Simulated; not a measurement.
# How the atoms of MgO vibrate

MgO in the hexagonal space group P6₃mc. The arrows show how the atoms move in one of the vibrations at the zone centre; half a period later all arrows turn round. Modes computed with PBEsol by linear response (a plane-wave cutoff of 420 eV and 9 × 9 × 6 k-points), at the computed lattice constants.

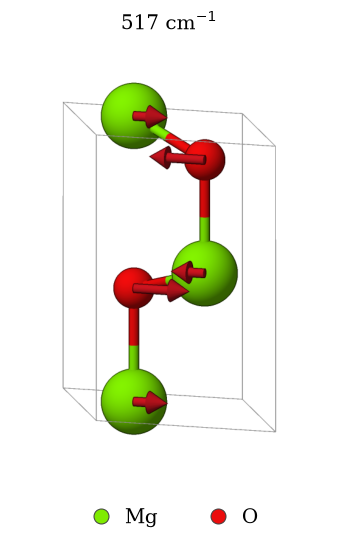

The mode at 517 cm⁻¹ is twofold, so the motion can also point elsewhere; in it O has 64 % of the kinetic energy. It absorbs no infrared light.

This is not the usual form of MgO, which has the space group Fm3̄m.

Cost of the run (DFPT phonons, PBEsol, MgO, 4 atoms, k-mesh 9×9×6, cutoff 420 eV): 79 s of wall time on 2 threads of Arm Neoverse V2, shared host.
